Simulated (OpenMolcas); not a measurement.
# Multiconfigurational calculation, with input and output: Cr³⁺

Cr³⁺, among 6 point charges of −2 e at 1.95 Å, tetragonal octahedron (D4h), axial distortion 0.88, whose field is part of the energies. Computed at this level: state-averaged CASSCF, active space 3 electrons in the shell 3d, basis ANO-RCC-VTZP, DKH2 scalar Hamiltonian, spin-orbit coupling by RASSI with atomic mean-field integrals (OpenMolcas).

### Input
```
&GATEWAY
Coord
1

Cr 0.0 0.0 0.0
Basis=ANO-RCC-VTZP
Group=XYZ
NoMove
AngMom=0.0 0.0 0.0
AMFI
XField
3 Angstrom 0
1.950000 0.000000 0.000000 -2.000000
0.000000 1.950000 0.000000 -2.000000
0.000000 0.000000 1.716000 -2.000000
&SEWARD
&RASSCF
FileOrb=start.orb
Symmetry=1
Spin=4
nActEl=3 0 0
Inactive=3 6
Ras2=5 0
CIRoot=10 10 1
SDav=10
CIMx=300
Iter=120 100
PrWF=0.3
OrbListing=Nothing
MaxOrb=0
SupSym
1
15 4 5 6 7 8 12 13 14 15 16 17 18 19 20 21
0
>>> COPY $Project.JobIph JOB001
&RASSCF
FileOrb=start.orb
Symmetry=1
Spin=2
nActEl=3 0 0
Inactive=3 6
Ras2=5 0
CIRoot=40 40 1
SDav=40
CIMx=300
Iter=120 100
PrWF=0.3
OrbListing=Nothing
MaxOrb=0
SupSym
1
15 4 5 6 7 8 12 13 14 15 16 17 18 19 20 21
0
>>> COPY $Project.JobIph JOB002
&RASSI
NrOfJobIphs=2 10 40
1 2 3 4 5 6 7 8 9 10
1 2 3 4 5 6 7 8 9 10 11 12 13 14 15 16 17 18 19 20 21 22 23 24 25 26 27
28 29 30 31 32 33 34 35 36 37 38 39 40
IphNames
JOB001
JOB002
EJob
SpinOrbit
DIPRint=1.0
SOCoupling=1000.0
Subsets=2
Property=9
'ANGMOM' 1 'ANGMOM' 2 'ANGMOM' 3 'MLTPL  1' 1 'MLTPL  1' 2 'MLTPL  1' 3
'AMFI' 1 'AMFI' 2 'AMFI' 3
SOProperty=3
'ANGMOM' 1 'ANGMOM' 2 'ANGMOM' 3
```

The file start.orb holds starting orbitals from an earlier step. A driver script formed the levels outside the program, from RASSI's spin-orbit matrix and the active-space energies, averaged over the components of each term or state.

Hardware: 1 thread of Arm Neoverse V1, 24 GiB of memory available, shared host.

Launched with:
```bash
OMP_NUM_THREADS=1 MOLCAS_MEM=1689 MOLCAS_PROJECT=a pymolcas a.inp > a.log  # once for each step of the input, in one work folder
```

### Output (extracts)
```
--- SEWARD ---
Basis set label: CR.ANO-RCC...6S5P3D2F1G.

      Electronic valence basis set:
      ------------------
      Associated Effective Charge  24.000000 au
      Associated Actual Charge     24.000000 au
      Nuclear Model: Point charge

      Shell  nPrim  nBasis  Cartesian Spherical Contaminant
         s      21       6        X
         p      15       5        X
         d      10       3                 X
         f       6       2                 X
         g       4       1                 X
                  Relativistic Douglas-Kroll-Hess integrals:
                    - DKH order of Hamiltonian: 2
                    - DKH order of Properties : 0
                  Atomic mean-field integrals
--- RASSCF ---
Wave function specifications:
      -----------------------------

      Number of closed shell electrons          18
      Number of electrons in active shells       3
      Max number of holes in RAS1 space          0
      Max nr of electrons in RAS3 space          0
      Number of inactive orbitals                9
      Number of active orbitals                  5
      Number of secondary orbitals              45
      Spin quantum number                      1.5
      State symmetry                             1
Orbital specifications:
      -----------------------

      Symmetry species                           1   2
                                                ag  au
      Frozen orbitals                            0   0
      Inactive orbitals                          3   6
      Active orbitals                            5   0
      RAS1 orbitals                              0   0
      RAS2 orbitals                              5   0
      RAS3 orbitals                              0   0
      Secondary orbitals                        22  23
      Deleted orbitals                           0   0
      Number of basis functions                 30  29
      Number of CSFs                            10
      Number of root(s) required                10
      Iter CI   SX   CI       RASSCF       Energy    max ROT     max BLB   max BLB  Level Ln srch  Step   QN
          iter iter root      energy       change     param      element    value   shift minimum  type update
 Nr of preliminary CI iterations:   1
      Total energies have been shifted. Add                -1000.00 au
        1   1   11    0   -57.72646726    0.00E+00   2.69E-01*   6  12 2 -4.03E-01*  0.00   0.00    SX    NO
        2   1   13    0   -57.94495223   -2.18E-01*  1.03E-01*   5  11 2  2.12E-01*  0.00   0.00    SX    NO
        3   1   13    0   -57.96052163   -1.56E-02* -1.05E-01*   6  12 2 -8.82E-02*  0.00   0.00    SX    NO
        4   1   12    0   -57.96642767   -5.91E-03*  9.13E-02    5  11 2  5.97E-02*  0.00   0.00    SX    NO
        5   1   13    0   -57.96674164   -3.14E-04* -3.82E-02    4  10 2 -4.25E-02*  0.00   0.51    LS   YES
        6   1   11    0   -57.97121168   -4.47E-03*  1.20E-02    4  12 1  4.04E-03*  0.00   1.17    QN   YES
        7   1    9    0   -57.97135521   -1.44E-04*  2.12E-03    4  17 1 -1.74E-03*  0.00   0.80    QN   YES
        8   1    8    0   -57.97136691   -1.17E-05*  2.63E-04    4  10 2  3.17E-04*  0.00   0.96    QN   YES
        9   1    7    0   -57.97136700   -9.82E-08* -6.10E-05    8  16 1  3.68E-05   0.00   0.84    QN   YES
       10   1    6    0   -57.97136701   -6.69E-09   1.88E-05    5  18 1 -7.07E-06   0.00   0.94    QN   YES
      Convergence after 10 iterations
       11   1    6    0   -57.97136701   -1.74E-10   1.88E-05    4  12 1 -2.36E-06   0.00   0.94    QN   YES
      Natural orbitals and occupation numbers for root  1
      sym 1:   1.000000   1.000000  -0.000000   1.000000  -0.000000
      Natural orbitals and occupation numbers for root  2
      sym 1:  -0.000000   1.000000  -0.000000   1.000000   1.000000
      Natural orbitals and occupation numbers for root  3
      sym 1:   1.000000   0.893797   0.106203   0.106203   0.893797
::    RASSCF root number  1 Total energy:  -1058.02811277
::    RASSCF root number  2 Total energy:  -1058.00547434
::    RASSCF root number  3 Total energy:  -1058.00439925
::    RASSCF root number  4 Total energy:  -1058.00439925
::    RASSCF root number  5 Total energy:  -1057.98274559
::    RASSCF root number  6 Total energy:  -1057.97801418
::    RASSCF root number  7 Total energy:  -1057.97801418
::    RASSCF root number  8 Total energy:  -1057.91850286
::    RASSCF root number  9 Total energy:  -1057.91850286
::    RASSCF root number 10 Total energy:  -1057.89550485
--- RASSCF ---
Wave function specifications:
      -----------------------------

      Number of closed shell electrons          18
      Number of electrons in active shells       3
      Max number of holes in RAS1 space          0
      Max nr of electrons in RAS3 space          0
      Number of inactive orbitals                9
      Number of active orbitals                  5
      Number of secondary orbitals              45
      Spin quantum number                      0.5
      State symmetry                             1
Orbital specifications:
      -----------------------

      Symmetry species                           1   2
                                                ag  au
      Frozen orbitals                            0   0
      Inactive orbitals                          3   6
      Active orbitals                            5   0
      RAS1 orbitals                              0   0
      RAS2 orbitals                              5   0
      RAS3 orbitals                              0   0
      Secondary orbitals                        22  23
      Deleted orbitals                           0   0
      Number of basis functions                 30  29
      Number of CSFs                            40
      Number of root(s) required                40
      Iter CI   SX   CI       RASSCF       Energy    max ROT     max BLB   max BLB  Level Ln srch  Step   QN
          iter iter root      energy       change     param      element    value   shift minimum  type update
 Nr of preliminary CI iterations:   1
      Total energies have been shifted. Add                -1000.00 au
        1   1   10    0   -57.85580533    0.00E+00  -3.09E-02    6  14 1 -1.08E-02*  0.00   0.00    SX    NO
        2   1   12    0   -57.85633903   -5.34E-04* -2.38E-02    4  11 2 -1.74E-02*  0.00   0.00    SX    NO
        3   1   12    0   -57.85654312   -2.04E-04*  2.04E-02    4  11 2  1.21E-02*  0.00   0.00    SX    NO
        4   1   12    0   -57.85663380   -9.07E-05* -1.71E-02    4  11 2 -1.03E-02*  0.00   0.00    SX    NO
        5   1   12    0   -57.85671590   -8.21E-05*  7.36E-03    5  10 2  8.40E-03*  0.00   0.55    LS   YES
        6   1    8    0   -57.85686074   -1.45E-04*  2.40E-04    5  10 2  3.91E-04*  0.00   1.03    QN   YES
        7   1    7    0   -57.85686089   -1.55E-07* -3.04E-05    5  10 2 -2.65E-05   0.00   0.96    QN   YES
        8   1    5    0   -57.85686089   -2.19E-09   9.79E-06    5  20 1 -4.75E-06   0.00   0.78    QN   YES
      Convergence after  8 iterations
        9   1    5    0   -57.85686089   -2.13E-10   9.79E-06    6  12 2  1.18E-06   0.00   0.78    QN   YES
      Natural orbitals and occupation numbers for root  1
      sym 1:   1.060747   0.041101   0.889088   0.889088   0.119977
      Natural orbitals and occupation numbers for root  2
      sym 1:   1.581888   0.109422   0.937302   0.017583   0.353805
      Natural orbitals and occupation numbers for root  3
      sym 1:   1.581888   0.937302   0.109422   0.017583   0.353805
::    RASSCF root number  1 Total energy:  -1057.94064777
::    RASSCF root number  2 Total energy:  -1057.93887302
::    RASSCF root number  3 Total energy:  -1057.93887302
::    RASSCF root number  4 Total energy:  -1057.93741957
::    RASSCF root number  5 Total energy:  -1057.93519088
::    RASSCF root number  6 Total energy:  -1057.92226835
::    RASSCF root number  7 Total energy:  -1057.91862903
::    RASSCF root number  8 Total energy:  -1057.91862903
::    RASSCF root number  9 Total energy:  -1057.91822058
::    RASSCF root number 10 Total energy:  -1057.91658594
::    RASSCF root number 11 Total energy:  -1057.91658594
::    RASSCF root number 12 Total energy:  -1057.90338972
::    RASSCF root number 13 Total energy:  -1057.90199336
::    RASSCF root number 14 Total energy:  -1057.89845146
::    RASSCF root number 15 Total energy:  -1057.89375680
::    RASSCF root number 16 Total energy:  -1057.89375680
::    RASSCF root number 17 Total energy:  -1057.89183162
::    RASSCF root number 18 Total energy:  -1057.89017935
::    RASSCF root number 19 Total energy:  -1057.89017935
::    RASSCF root number 20 Total energy:  -1057.88464745
::    RASSCF root number 21 Total energy:  -1057.87306364
::    RASSCF root number 22 Total energy:  -1057.87306364
::    RASSCF root number 23 Total energy:  -1057.87048472
::    RASSCF root number 24 Total energy:  -1057.85969222
::    RASSCF root number 25 Total energy:  -1057.85969222
::    RASSCF root number 26 Total energy:  -1057.85914336
::    RASSCF root number 27 Total energy:  -1057.85180173
::    RASSCF root number 28 Total energy:  -1057.84233650
::    RASSCF root number 29 Total energy:  -1057.81597171
::    RASSCF root number 30 Total energy:  -1057.81597171
--- RASSI ---
SPIN-FREE ENERGIES:
  (Shifted by EMIN (a.u.) =      -1058.0281127665)

 SF State       Relative EMIN(au)   Rel lowest level(eV)    D:o, cm**(-1)      L_eff

     1             0.0000000000        0.0000000000              0.0000         3.0
     2             0.0226384237        0.6160228915           4968.5597         3.0
     3             0.0237135214        0.6452777894           5204.5164         2.9
     4             0.0237135214        0.6452777894           5204.5164         2.9
     5             0.0453671796        1.2345038463           9956.9450         3.0
     6             0.0500985857        1.3632519671          10995.3686         2.9
     7             0.0500985857        1.3632519671          10995.3686         2.9
    11             0.0874649977        2.3800438367          19196.3481         4.0
    12             0.0892397508        2.4283373282          19585.8614         4.0
    13             0.0892397508        2.4283373282          19585.8614         4.0
    14             0.0906931996        2.4678876839          19904.8565         4.0
    15             0.0929218834        2.5285332596          20393.9961         4.0
    16             0.1058444146        2.8801732473          23230.1639         4.0
    17             0.1094837332        2.9792041509          24028.9020         4.4
    18             0.1094837332        2.9792041509          24028.9020         4.4
     8             0.1096099093        2.9826375794          24056.5944         1.3
     9             0.1096099093        2.9826375794          24056.5944         1.3
    19             0.1098921830        2.9903186368          24118.5464         3.8
    20             0.1115268290        3.0347996203          24477.3097         4.0
    21             0.1115268290        3.0347996203          24477.3097         4.0
    22             0.1247230458        3.3938869737          27373.5445         3.0
    23             0.1261194023        3.4318837703          27680.0093         4.2
    24             0.1296613083        3.5282639421          28457.3678         4.0
    10             0.1326079146        3.6084451845          29104.0732         1.0
    25             0.1343559710        3.6560122220          29487.7272         3.0
    26             0.1343559710        3.6560122220          29487.7272         3.0
    27             0.1362811431        3.7083988235          29910.2536         3.6
    28             0.1379334195        3.7533595540          30272.8864         4.2
    29             0.1379334195        3.7533595540          30272.8864         4.2
    30             0.1434653135        3.9038900585          31486.9968         4.8
    31             0.1550491217        4.2191015387          34029.3488         4.0
    32             0.1550491217        4.2191015387          34029.3488         4.0
    33             0.1576280422        4.2892775385          34595.3564         4.1
    34             0.1684205431        4.5829564512          36964.0366         3.9
    35             0.1684205431        4.5829564512          36964.0366         3.9
    36             0.1689694058        4.5978917655          37084.4981         3.6
    37             0.1763110326        4.7976676072          38695.7989         3.5
    38             0.1857762683        5.0552297930          40773.1780         3.9
    39             0.2121410610        5.7726523506          46559.5812         3.0
    40             0.2121410610        5.7726523506          46559.5812         3.0
Eigenvalues of complex Hamiltonian:
   -----------------------------------
  (Shifted by EMIN (a.u.) =      -1058.0281127665)

 SO State       Relative EMIN(au)   Rel lowest level(eV)    D:o, cm**(-1)     J-value

     1            -0.0001496920        0.0000000000              0.0000         2.5
     2            -0.0001496920        0.0000000000              0.0000         2.5
     3            -0.0001399268        0.0002657235              2.1432         2.8
     4            -0.0001399268        0.0002657235              2.1432         2.8
     5             0.0221055195        0.6055951567           4884.4543         2.4
     6             0.0221055195        0.6055951567           4884.4543         2.4
     7             0.0223577481        0.6124586456           4939.8121         2.4
     8             0.0223577481        0.6124586456           4939.8121         2.4
     9             0.0231239093        0.6333069547           5107.9651         2.8
    10             0.0231239093        0.6333069547           5107.9651         2.8
    11             0.0237608492        0.6506389725           5247.7572         3.3
    12             0.0237608492        0.6506389725           5247.7572         3.3
    13             0.0239900490        0.6568758170           5298.0608         3.2
    14             0.0239900490        0.6568758170           5298.0608         3.2
    15             0.0244218249        0.6686250354           5392.8246         3.3
    16             0.0244218249        0.6686250354           5392.8246         3.3
    17             0.0453763208        1.2388259179           9991.8049         3.2
    18             0.0453763208        1.2388259179           9991.8049         3.2
    19             0.0454421705        1.2406177798          10006.2572         3.6
    20             0.0454421705        1.2406177798          10006.2572         3.6
    21             0.0484128722        1.3214546916          10658.2509         1.8
    22             0.0484128722        1.3214546916          10658.2509         1.8
    23             0.0495631177        1.3527544643          10910.7006         2.3
    24             0.0495631177        1.3527544643          10910.7006         2.3
    25             0.0506580408        1.3825488397          11151.0084         2.2
    26             0.0506580408        1.3825488397          11151.0084         2.2
    27             0.0517191086        1.4114219668          11383.8859         1.7
    28             0.0517191086        1.4114219668          11383.8859         1.7
    29             0.0871936025        2.3767321211          19169.6373         3.3
    30             0.0871936025        2.3767321211          19169.6373         3.3
    31             0.0887360601        2.4187045325          19508.1677         3.0
    32             0.0887360601        2.4187045325          19508.1677         3.0
    33             0.0897082994        2.4451605095          19721.5495         3.4
    34             0.0897082994        2.4451605095          19721.5495         3.4
    35             0.0904527592        2.4654182938          19884.9396         2.4
    36             0.0904527592        2.4654182938          19884.9396         2.4
    37             0.0931805829        2.5396461592          20483.6277         2.2
    38             0.0931805829        2.5396461592          20483.6277         2.2
    39             0.1058606517        2.8846884089          23266.5811         3.5
    40             0.1058606517        2.8846884089          23266.5811         3.5
    41             0.1088650476        2.9664421858          23925.9698         1.5
Weights of the five most important spin-orbit-free states for each spin-orbit state.

 SO State  Total energy (au)           Spin-free states, spin, and weights
 -------------------------------------------------------------------------------------------------------
    1        -0.000150       1 1.5  0.9946    2 1.5  0.0033    3 1.5  0.0009    4 1.5  0.0009   21 0.5  0.0001
    2        -0.000150       1 1.5  0.9946    2 1.5  0.0033    4 1.5  0.0009    3 1.5  0.0009   20 0.5  0.0001
    3        -0.000140       1 1.5  0.9954    3 1.5  0.0019    4 1.5  0.0019    2 1.5  0.0004   19 0.5  0.0001
    4        -0.000140       1 1.5  0.9954    4 1.5  0.0019    3 1.5  0.0019    2 1.5  0.0004   19 0.5  0.0001
    5         0.022106       2 1.5  0.8006    3 1.5  0.0984    4 1.5  0.0984    7 1.5  0.0006    6 1.5  0.0006
    6         0.022106       2 1.5  0.8006    3 1.5  0.0984    4 1.5  0.0984    7 1.5  0.0006    6 1.5  0.0006
    7         0.022358       2 1.5  0.7795    4 1.5  0.1067    3 1.5  0.1067    1 1.5  0.0049    5 1.5  0.0010
    8         0.022358       2 1.5  0.7795    4 1.5  0.1067    3 1.5  0.1067    1 1.5  0.0049    5 1.5  0.0010
    9         0.023124       4 1.5  0.4918    3 1.5  0.4918    2 1.5  0.0118    5 1.5  0.0036    7 1.5  0.0002
   10         0.023124       3 1.5  0.4918    4 1.5  0.4918    2 1.5  0.0118    5 1.5  0.0036    6 1.5  0.0002
   11         0.023761       4 1.5  0.3963    3 1.5  0.3963    2 1.5  0.2044    5 1.5  0.0025   13 0.5  0.0002
   12         0.023761       3 1.5  0.3963    4 1.5  0.3963    2 1.5  0.2044    5 1.5  0.0025   13 0.5  0.0002
```

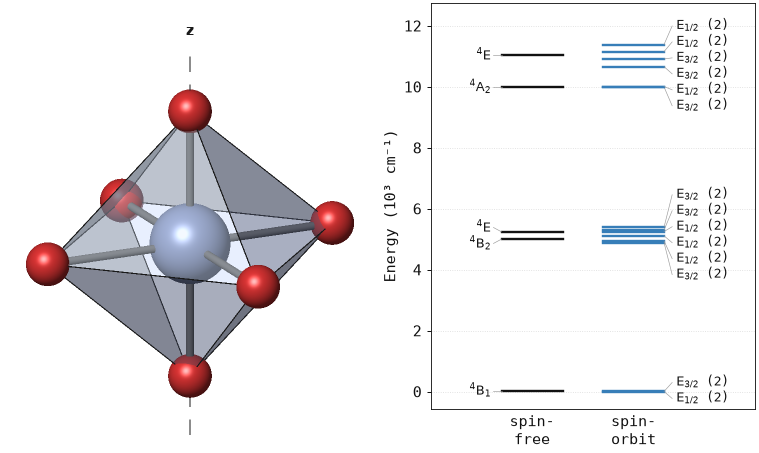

Cr³⁺ (3d³) among 6 point charges of −2 e at 1.95 Å, arranged as: tetragonal octahedron (D4h), axial distortion 0.88, with its levels. Labels give the representation in O, Td, D4 or D3 as the site allows (double group for half-integer spin) where it could be assigned and, in brackets, the degeneracy; spin-free states, where drawn, share the zero of the spin-orbit levels. The ground level is E₁/₂, a Kramers doublet, 100 % from states of spin multiplicity 4. Its principal g values are 0.00, 0.00 and 5.54, easy-axis. The next level lies at 2.1 cm⁻¹ (E₃/₂). The lowest spin-free state is ⁴B₁, from the free-ion F term; of the same spin there follow at 4,970 cm⁻¹ (⁴B₂), 5,200 cm⁻¹ (⁴E) and 9,960 cm⁻¹ (⁴A₂) above it.

### Summary

- outcome: converged
- energy of the lowest spin-free term: −1058.02811 hartree
- energy of the lowest spin-orbit level: −1058.02826 hartree
- largest spread among components of a term: 0.0 cm⁻¹
- wall time: 10 s

### Notes

Without dynamic correlation the splittings between terms come out too large, often by 20 to 50 %. To bear in mind: point charges lack covalency, field too small at true ligand charges.
